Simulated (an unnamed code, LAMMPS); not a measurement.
# How settings change the result for aqueous Rb+ and HSO4-, 2.0 mol of salt per kg of water at 360 K (182 atoms)

One fixed geometry of aqueous Rb+ and HSO4-, 2.0 mol of salt per kg of water at 360 K (182 atoms) is solved on a ladder of settings. A setting counts as converged where the r.m.s. difference of forces stays under 1 % of the r.m.s. force.

Main program and level: unnamed code; Kohn-Sham DFT, PBE+D3(BJ), PAW (set soft_2), plane waves.

### Step 1. The structure

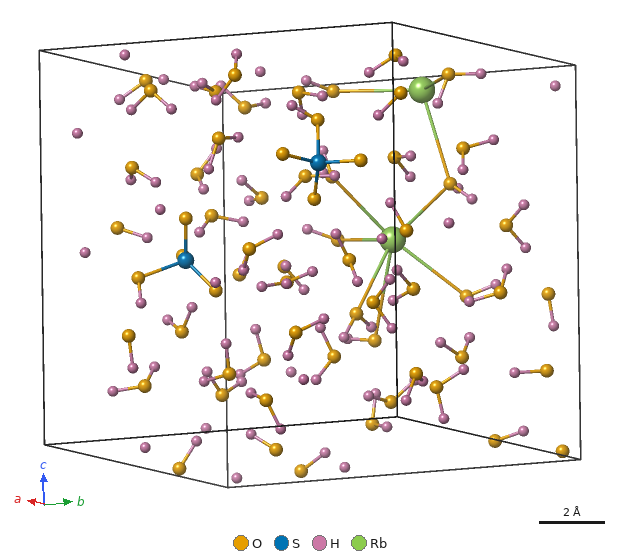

The starting structure, seen slightly off an axis (oxygen orange, sulfur blue, hydrogen pink, rubidium green). Bonds to atoms that aren't drawn are left out.

The cell holds 182 atoms: 64 O, 2 S, 114 H and 2 Rb. Its edges and angles: a = 12.267 Å, b = 12.267 Å, c = 12.267 Å, α = 90.0°, β = 90.0°, γ = 90.0°. 56 H2O, 2 Rb+, 2 HSO4- placed at random, at 1.24 g/cm³; overlaps pushed apart, then 10 ps at 420 K with Joung-Cheatham ions (J. Phys. Chem. B 112, 9020 (2008)); MMFF94 bonds, angles, torsions, charges and radii (Halgren, J. Comput. Chem. 17, 490 (1996)) in harmonic and 12-6 forms; SPC/E water (Berendsen, Grigera and Straatsma, J. Phys. Chem. 91, 6269 (1987)). Snapshot after 20 ps at 360 K and fixed volume.

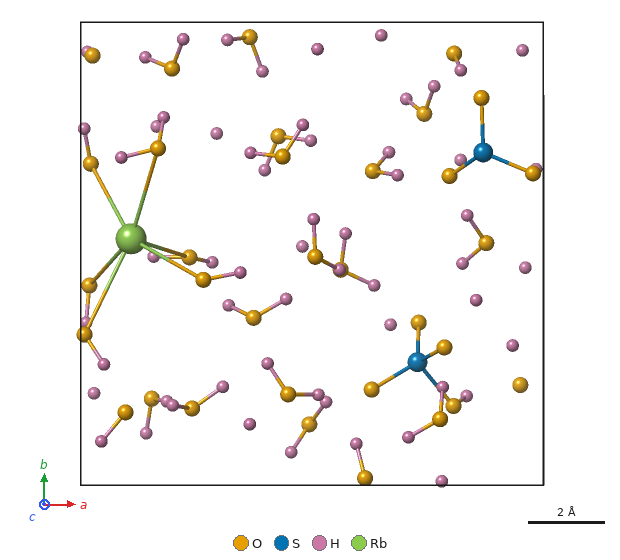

A slice 6 Å thick through the middle of the cell. Bonds to atoms that aren't drawn are left out.

Before any run, some limits are plain. The network of contacts between molecules at the start is that of the classical potential that made the cell, and needn't be the one that DFT or experiment would give. The concentration wasn't checked against solubility and may exceed it. The density was typed from a rule of thumb and may lie off the real one at this temperature. Only the Γ point is sampled in the main run, in a cell whose shortest periodic width is 12 Å.

### Step 2. Making the structure

A classical potential supplies the starting structure, since it reaches far longer times than DFT.

This step: classical MD, Joung-Cheatham ions (J. Phys. Chem. B 112, 9020 (2008)); MMFF94 bonds, angles, torsions, charges and radii (Halgren, J. Comput. Chem. 17, 490 (1996)) in harmonic and 12-6 forms; SPC/E water (Berendsen, Grigera and Straatsma, J. Phys. Chem. 91, 6269 (1987)) (LAMMPS 22 Jul 2025 - Update 4).

Input file in.lmp:

```
# aqueous Rb+ and HSO4-, 2.0 mol of salt per kg of water
units real
atom_style full
boundary p p p
bond_style harmonic
angle_style harmonic
dihedral_style opls
improper_style harmonic
special_bonds lj 0 0 0.5 coul 0 0 0.75
read_data data.lmp
neigh_modify delay 0 every 1 check yes one 4000
comm_modify cutoff 12.0
timestep 0.5
thermo_style custom step time temp pe press density
thermo_modify norm yes
# push overlapping molecules apart
pair_style soft 2.6
pair_coeff * * 0.0
variable a equal ramp(1,60)
fix ad all adapt 1 pair soft a * * v_a
velocity all create 420 614441 mom yes dist gaussian
fix lim all nve/limit 0.03
fix lan all langevin 420 420 50 614442 zero yes
thermo 1000
run 3000 post no
unfix ad
pair_style lj/cut/coul/long 9.0
pair_modify mix arithmetic tail yes
pair_coeff 1 1 0.0763 3.0430   # O
pair_coeff 2 2 0.2681 3.4180   # S
pair_coeff 3 3 0.0763 3.0960   # O
pair_coeff 4 4 0.0100 1.2000   # H
pair_coeff 5 5 0.1553 3.1660   # O
pair_coeff 6 6 0.0000 1.0000   # H
# [... 20 lines left out ...]
compute msd all msd com yes
thermo 5000
fix md all nvt temp 360 360 100
run 20000 post no
print "== T360: mean square displacement over the hold $(c_msd[4]:%.2f) A^2"
unfix md
uncompute msd
write_dump all custom T360.dump id type xs ys zs modify sort id
```

Launch:

```sh
> lmp -in in.lmp -log none -nocite
```

Numbers of over 12 decimals in the logs are rounded to 6 here.

What it wrote:

```text
LAMMPS (22 Jul 2025 - Update 4)
Reading data file ...
  orthogonal box = (0 0 0) to (12.26673 12.26673 12.26673)
  182 atoms
  orthogonal box = (0 0 0) to (12.26673 12.26673 12.26673)
  122 bonds
  70 angles
  6 dihedrals
   Step          Time           Temp          PotEng         Press         Density
         0   0              420            0.38629906     9834.2719      1.2360012
      1000   500            375.64698      1.078844       32268.33       1.2360012
      2000   1000           396.38243      0.96979967     42651.248      1.2360012
      3000   1500           395.33071      0.92510397     46701.614      1.2360012
PPPM initialization ...
WARNING: System is not charge neutral, net charge = -0.0002
  G vector (1/distance) = 0.30491121
  grid = 8 8 8
  estimated relative force accuracy = 6.3800786e-05
   Step          Time           Temp          PotEng         Press         Density
      3000   1500           395.33071     -0.7949908      44590.222      1.2360012
      3100   1550           395.33071     -6.8681156     -2329.7189      1.2360012
      3200   1600           395.33071     -7.1697327      440.97847      1.2360012
      3300   1650           395.33071     -7.2205746      879.58385      1.2360012
[... 3 lines left out ...]
  Energy initial, next-to-last, final =
     -0.79499079964062  -7.22035501338752  -7.22057458100417
  Force two-norm initial, final = 800.04903 10.972966
  Iterations, force evaluations = 300 595
   Step          Time           Temp          PotEng         Press         Density
         0   0              420           -7.2205746      1209.2056      1.2360012
      1000   500            434.46202     -5.9490355      13046.342      1.2360012
      2000   1000           419.55105     -5.723589       1213.9081      1.2360012
   Step          Time           Temp          PotEng         Press         Density
      2000   1000           607.50992     -6.256748       9297.5351      1.2360012
[... 5 lines left out ...]
   Step          Time           Temp          PotEng         Press         Density
[... 4 lines left out ...]
   Step          Time           Temp          PotEng         Press         Density
[... 2 lines left out ...]
     25000   24000          358.63095     -6.3792045     -2828.9025      1.2360012
     30000   29000          361.18407     -6.1881301      3400.4392      1.2360012
     35000   34000          328.75286     -6.2580677     -2211.6827      1.2360012
     37000   36000          375.00366     -6.3396023      1769.2442      1.2360012
== T360: mean square displacement over the hold 48.71 A^2
```

The input also reads data.lmp (atoms, bonds and types; not printed here).

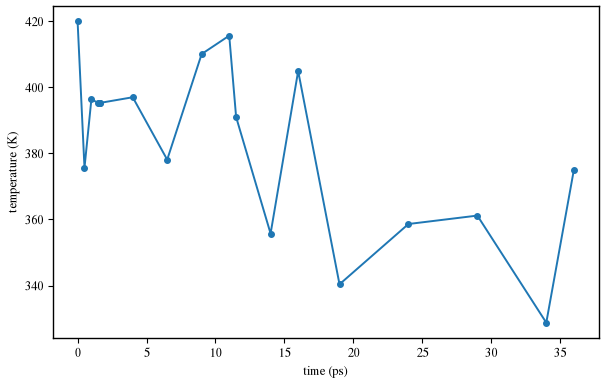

Temperature against time.

### Step 3. Plane-wave single point

The first run fixes the reference, at a cutoff of 420 eV.

Input file input.yaml:

```yaml
crystal:
  lattice:
    - [12.26673, 0.0, 0.0]
    - [0.0, 12.26673, 0.0]
    - [0.0, 0.0, 12.26673]
  atoms:
    - { symbol: O, position: [0.80552, 0.17125, 0.43188] }
    - { symbol: S, position: [0.72784, 0.26598, 0.47818] }
    - { symbol: O, position: [0.73046, 0.35132, 0.39549] }
    - { symbol: O, position: [0.78603, 0.2978, 0.57599] }
    - { symbol: O, position: [0.62891, 0.20667, 0.50523] }
    - { symbol: H, position: [0.83396, 0.19284, 0.36377] }
    - { symbol: O, position: [0.81477, 0.68954, 0.79492] }
    - { symbol: S, position: [0.86989, 0.71896, 0.67809] }
    - { symbol: O, position: [0.97745, 0.67375, 0.69211] }
    - { symbol: O, position: [0.86611, 0.83667, 0.67632] }
    - { symbol: O, position: [0.79716, 0.66811, 0.5978] }
    - { symbol: H, position: [0.87137, 0.64668, 0.82831] }
    - { symbol: O, position: [0.7425, 0.80249, 0.33246] }
    - { symbol: H, position: [0.70347, 0.83456, 0.26847] }
    - { symbol: H, position: [0.7639, 0.86204, 0.38386] }
    - { symbol: O, position: [0.01893, 0.43157, 0.3401] }
    - { symbol: H, position: [0.01186, 0.35112, 0.3512] }
    - { symbol: H, position: [0.96088, 0.47005, 0.38246] }
    - { symbol: O, position: [0.61456, 0.0153, 0.59061] }
    - { symbol: H, position: [0.6496, 0.97187, 0.53118] }
    - { symbol: H, position: [0.59585, 0.08954, 0.5626] }
    - { symbol: O, position: [0.87651, 0.52318, 0.47278] }
    - { symbol: H, position: [0.82509, 0.47917, 0.42734] }
    - { symbol: H, position: [0.83548, 0.58293, 0.51008] }
    - { symbol: O, position: [0.02208, 0.69455, 0.43303] }
    - { symbol: H, position: [0.98402, 0.68302, 0.36186] }
    - { symbol: H, position: [0.00784, 0.77032, 0.4595] }
    - { symbol: O, position: [0.46356, 0.9185, 0.74476] }
    - { symbol: H, position: [0.51184, 0.94231, 0.68355] }
    - { symbol: H, position: [0.41543, 0.9804, 0.76707] }
    - { symbol: O, position: [0.44114, 0.82262, 0.14856] }
    - { symbol: H, position: [0.42123, 0.83198, 0.07006] }
    [... 144 atom lines left out ...]
    - { symbol: H, position: [0.93192, 0.21777, 0.18672] }
    - { symbol: O, position: [0.76761, 0.88804, 0.94996] }
    - { symbol: H, position: [0.77557, 0.81708, 0.91061] }
    - { symbol: H, position: [0.82547, 0.93968, 0.92485] }
    - { symbol: Rb, position: [0.18956, 0.6626, 0.94044] }
    - { symbol: Rb, position: [0.10914, 0.53246, 0.57899] }
kpoints:
  mp_grid: { grid: [1, 1, 1] }
hamiltonian:
  xc: pbe
  dispersion: d3bj
scf:
  occupations: { method: gaussian, width: 0.05 }
output:
  forces: true
  stress: true
  populations: intrinsic
  dos:
    method: { smearing: { sigma: 0.15 } }
    de: 0.1
    projected: { site_lists: { H: [H], O: [O], Rb: [Rb], S: [S] } }
  eigenvalues: true
  write_density: true
  write_potential: true
  volumetric_format: npy
```

Launch:

```sh
> dft run input.yaml --threads 4 --pin off --max-ram 15872MiB --backend cpu --events-out ev --progress --plain --runs-dir out
```

What it wrote:

```text
Engine: dft, aarch64-unknown-linux-gnu
Pseudopotentials: kind: paw
Pseudopotential: O, paw, valence charge 6, recommended cutoff 420 eV (normal), O.paw
Pseudopotential: S, paw, valence charge 6, recommended cutoff 420 eV (normal), S.paw
Pseudopotential: H, paw, valence charge 1, recommended cutoff 420 eV (normal), H.paw
Pseudopotential: Rb, paw, valence charge 9, recommended cutoff 420 eV (normal), Rb.paw
[... 5 lines on functional and potentials left out ...]
Crystal: 182 atoms, lattice volume = 1845.808 Å³
Basis set: ecut = 420 eV, 36137 PW (Γ), exchange–correlation on 180×180×180 points (8 copies of the dense FFT grid, shifted against one another)
Bands: 446, of which v1, the nominal top of the filled ones, is band 264 counted from 1 (263 counted from 0)
Symmetry: 1 space group operations
Space group: P1 (ITA 1), of the structure as read, at distance tolerance 1.2e-4 Å
k-points: 1
[... 9 lines on functional and potentials left out ...]
Initial density: superposition of atomic densities (neutral atoms: chi_scale 0, normalization atom), corrected by the library's trained network
Initial wavefunctions: pseudopotential atomic-orbital guess
Functional: x = pbe(κ = 0.804, μ = 0.219515), c = pbe(β = 0.066725)
SCF iter   1: F=—  HF=-46491.573070 eV  |F-HF|=—  |Δ(HF+E_count)|=         —  Δρ=3.25e-3  dr2=2.33e-1  ethr=1.77e-3  ⟨swp⟩=7.0  Hψ=2137  notcnv=0  defer=85
preconditioner: auto → Resta (q_TF=auto, 2.215 Å⁻¹)  ε∞=2.3  [insulator: Δε(μ)=4.008 eV  Ē_g=17.540 eV  σ=0.050 eV  W_gap=1.00  n_scr=340 (ndim 8)  ℏωp=19.7 eV  f_vac=0.257  D(μ)=0.00/eV (n_scr^D=0)  ε∞_Penn≈2.3]
SCF iter   2: F=—  HF=-46491.454893 eV  |F-HF|=—  |Δ(HF+E_count)|=   1.18e-1  Δρ=1.69e-3  dr2=5.37e-2  ethr=4.42e-5  ⟨swp⟩=2.0  Hψ=777  notcnv=0  defer=175
SCF iter   3: F=—  HF=-46491.429995 eV  |F-HF|=—  |Δ(HF+E_count)|=   2.49e-2  Δρ=7.45e-4  dr2=1.52e-2  ethr=1.02e-5  ⟨swp⟩=2.0  Hψ=542  notcnv=0  defer=175
SCF iter   4: F=—  HF=-46491.424609 eV  |F-HF|=—  |Δ(HF+E_count)|=   5.39e-3  Δρ=2.65e-4  dr2=1.39e-3  ethr=2.88e-6  ⟨swp⟩=2.0  Hψ=542  notcnv=0  defer=175
SCF iter   5: F=—  HF=-46491.424481 eV  |F-HF|=—  |Δ(HF+E_count)|=   1.28e-4  Δρ=1.35e-4  dr2=2.91e-4  ethr=2.63e-7  ⟨swp⟩=3.0  Hψ=583  notcnv=0  defer=175
SCF iter   6: F=—  HF=-46491.424426 eV  |F-HF|=—  |Δ(HF+E_count)|=   5.50e-5  Δρ=4.51e-5  dr2=3.28e-5  ethr=5.51e-8  ⟨swp⟩=2.0  Hψ=535  notcnv=0  defer=175
SCF iter   7: F=—  HF=-46491.427985 eV  |F-HF|=—  |Δ(HF+E_count)|=   3.56e-3  Δρ=1.35e-5  dr2=2.78e-6  ethr=6.20e-9  ⟨swp⟩=2.0  Hψ=708  notcnv=0  defer=175
SCF iter   8: F=—  HF=-46491.427986 eV  |F-HF|=—  |Δ(HF+E_count)|=   1.20e-6  Δρ=7.65e-6  dr2=9.59e-7  ethr=5.26e-10  ⟨swp⟩=3.0  Hψ=584  notcnv=0  defer=175
SCF iter   9: F=-46491.427986 eV  HF=-46491.427986 eV  |F-HF|=9.60e-9  |Δ(HF+E_count)|=   4.15e-8  Δρ=1.79e-6  dr2=5.43e-8  ethr=1.89e-11  ⟨swp⟩=20.0  Hψ=4247  notcnv=0
SCF 1 converged in 9 iterations: F = -46491.427986 eV  dr2 = 5.43e-8
  greatest PAW one-centre occupation: 0.973 electrons in one spin orbital (limit 2), on the Rb atom at site 181 (counted from 0), in its partial waves of l = 0
WARN: The input density's exchange-correlation potential varies sharply where the density is thin. Do not read a vacuum level from v_tot or v_xc, or from such a field of the output density. On a cell that repeats whose density bears no net charge and no dipole along the vacuum's axis use v_es (v_loc + v_h of the components); [...]
SCF converged after 9 iterations
Free energy (F): -46491.427986 eV
Harris-Foulkes:  -46491.427986 eV  (|F-HF|=9.60e-9)
Internal energy: -46491.427986 eV  (E = F + TS)
E sigma→0 (E₀):  -46491.427986 eV
Fermi energy:    0.539994 eV
--- Per-component energies (eV) ---
  E_band       = -4889.630803
  E_kinetic    = 13387.211052
  E_local      = -42649.822230  (includes V_loc(G=0)·N_el)
  E_nonlocal   = 3669.857602
  E_hartree    = 15460.757829
  E_xc         = -6154.595603
  E_vxc        = -7732.367824  (∫ρ·V_xc dr)
  E_paw        = -16649.164439  (= ΣΔE_a)
  E_vpaw       = -2486.056873  (= ΣTr[D̂ρ^β])
  E_aug_tail   = 0.026695  (compensation charges beyond the density's cutoff)
  E_ewald      = -13548.284418
  E_disp       = -7.414473  (pairwise vdW)
  E_smearing   = -0.000000  (= −TS)
  E_closure    = 0.000000  (closes the sum)
  Σ components = -46491.427986   (vs F -46491.427986, Δ=0.00e0)
--- Forces (eV/Å), atoms counted from 1 ---
  atom   1  O     -1.47176550    -0.54125910     1.67575132
  atom   2  S      2.67015931    -1.81216390     0.26561756
  atom   3  O     -0.30139843     0.11634825    -0.44686681
  atom   4  O     -0.06657576     1.21249461     0.93892394
  atom   5  O     -1.14253813     0.93311425    -0.87315928
  atom   6  H      1.59424171     0.41142641    -2.41917903
  atom   7  O     -0.72237037     0.78354839    -0.37683596
  atom   8  S     -1.62805001    -1.17950994     1.20028352
  atom   9  O     -0.53480739    -0.86794244    -0.70142675
  atom  10  O      0.17671254     1.54976795    -0.41848381
  atom  11  O      0.47348016     0.51326802     0.44137858
  atom  12  H      0.84325326    -1.04084832     1.04183657
  atom  13  O     -0.07394723     0.52088034     0.55661331
  atom  14  H      0.36878134     0.08455383    -0.31898692
[...]
atom 181  Rb     0.26422538     0.16632748    -0.24720367
  atom 182  Rb     0.39194814    -0.50856374    -0.25854906
  max |Σ_I F_I| component: 6.47e-5 eV/Å
--- Stress (GPa, compression-positive) ---
       -1.348387      -0.343775       0.495531
       -0.343775      -1.231909      -0.900273
        0.495531      -0.900273      -0.948306
  P = ⅓ Tr σ = -1.1762 GPa (-11.762 kbar)
--- Band table (eV) ---
  k-point 0: bands = ["-26.2063", "-25.9419", "-25.1041", "-25.0897", [... 430 levels ...], "11.4258", "11.4522", "11.4910", "11.5248", "11.5867", "11.6319", "11.6593", "11.6896", "11.7062", "11.7303", "11.7362", "11.7745"]
--- intrinsic populations: 182 sites ---
  site symbol       q [e]
     0      O      6.7954
     1      S      3.5584
     2      O      6.8184
[...]
181     Rb      8.1414
  spilling = 0.000000 (of n_electrons = 528.000000)
```

It took 49 s on 4 threads of Arm Neoverse V1, shared host; peak memory 2.6 GiB; 3 min of CPU time.

The column dr2 measures how far the density is from self-consistency, as an energy; F and HF (Harris–Foulkes) agree once it is small.

The program notes that the exchange-correlation potential is rough where the density is thin.

Numbers from this run:

| Quantity | Value |
| --- | --- |
| free energy | -46491.4280 eV |
| free energy per atom | -255.4474 eV/atom |
| SCF cycles | 9 |
| pressure | -1.176 GPa |
| r.m.s. force component | 0.6196 eV/Å |
| longest force | 3.238 eV/Å |
| Fermi energy | 0.54 eV |
| gap (highest filled to lowest empty level) | 3.829 eV |

The r.m.s. force component of 0.62 eV/Å and the pressure of -1.2 GPa set the scale for the differences below.

### Step 4. Own harder PAW set (930 eV)

Another set of potentials is tried, to see how much of the result hangs on them. Both sets freeze the same number of core electrons. Besides, the cutoff goes from 420 to 930 eV.

This step: Kohn-Sham DFT, PBE+D3(BJ), PAW (dft set), plane waves (unnamed code).

input.yaml, the sections that differ from step 3:

```yaml
hamiltonian:
  xc: pbe
  dispersion: d3bj
  pseudopotentials: { kind: paw, source: dft }
output:
  forces: true
  stress: true
  populations: true
  dos:
    method: { smearing: { sigma: 0.1 } }
    de: 0.1
    projected: { site_lists: { H: [H], O: [O], Rb: [Rb], S: [S] } }
  eigenvalues: true
# crystal, kpoints, scf: as in step 3
```

What it wrote:

```text
[...]
Crystal: 182 atoms, lattice volume = 1845.808 Å³
Basis set: ecut = 930 eV, 119009 PW (Γ), exchange–correlation on 288×288×288 points (8 copies of the dense FFT grid, shifted against one another)
Bands: 446, of which v1, the nominal top of the filled ones, is band 264 counted from 1 (263 counted from 0)
Symmetry: 1 space group operations
[...]
k-points: 1
[...]
SCF iter   1: F=—  HF=-46571.011358 eV  |F-HF|=—  |Δ(HF+E_count)|=         —  Δρ=1.15e-1  dr2=2.20e2  ethr=3.10e-3  ⟨swp⟩=8.0  Hψ=2808  notcnv=0  defer=52
[...]
SCF iter  11: F=—  HF=-46505.364641 eV  |F-HF|=—  |Δ(HF+E_count)|=   2.91e-7  Δρ=3.64e-6  dr2=2.00e-7  ethr=2.67e-10  ⟨swp⟩=3.0  Hψ=712  notcnv=0  defer=175
SCF iter  12: F=-46505.364641 eV  HF=-46505.364641 eV  |F-HF|=1.15e-8  |Δ(HF+E_count)|=   4.32e-8  Δρ=9.55e-7  dr2=1.51e-8  ethr=1.89e-11  ⟨swp⟩=25.0  Hψ=4957  notcnv=0
SCF 1 converged in 12 iterations: F = -46505.364641 eV  dr2 = 1.51e-8
[...]
SCF converged after 12 iterations
Free energy (F): -46505.364641 eV
[...]
Internal energy: -46505.364641 eV  (E = F + TS)
E sigma→0 (E₀):  -46505.364641 eV
Fermi energy:    0.533063 eV
[...]
Σ components = -46505.364641   (vs F -46505.364641, Δ=0.00e0)
--- Forces (eV/Å), atoms counted from 1 ---
  atom   1  O     -1.47095275    -0.53923521     1.67063815
  atom   2  S      2.67488675    -1.81453298     0.26792842
  atom   3  O     -0.30502033     0.11612545    -0.44894864
  atom   4  O     -0.06710140     1.21270138     0.93933975
[...]
atom 182  Rb     0.39140012    -0.50828073    -0.25852890
  max |Σ_I F_I| component: 2.73e-5 eV/Å
--- Stress (GPa, compression-positive) ---
       -1.407904      -0.341895       0.496977
       -0.341895      -1.293295      -0.904879
        0.496977      -0.904879      -1.009298
  P = ⅓ Tr σ = -1.2368 GPa (-12.368 kbar)
--- Band table (eV) ---
[...]
--- Löwdin populations: 182 sites ---
  site symbol       q [e]
     0      O      6.6755
     1      S      3.4917
     2      O      6.6949
[...]
181     Rb      8.1444
  spilling = 0.011923 (of n_electrons = 528.000000)
```

Wall time 2.9 min (4 threads); peak memory 8.1 GiB.

Keys that differ from the reference: hamiltonian.pseudopotentials.kind = "paw" and hamiltonian.pseudopotentials.source = "dft".

Forces differ from the reference by 12 meV/Å r.m.s., 1.9 % of their size; the pressure by -0.061 GPa and the gap by +0.0053 eV. It took 2.9 min and 12 cycles; the reference's time can't be set against it, since the two runs asked for unlike analyses.

[end of part 1 of 3]

[Logs are printed without paths, hosts, clocks, repeated set-up lines and the standing remarks that a program may print on its own settings, such as how far it seeks lower states.]

[Hosts, paths, dates, database ids (printed as entryN), source tags and the programs' standing remarks are cut or masked in the printed files.]

[The MMFF94 radii named for the starting cell were scaled by 0.96; in molecules described by MMFF94, hydrogen bound to N, O or S took a small fixed 12-6 site in their place.]
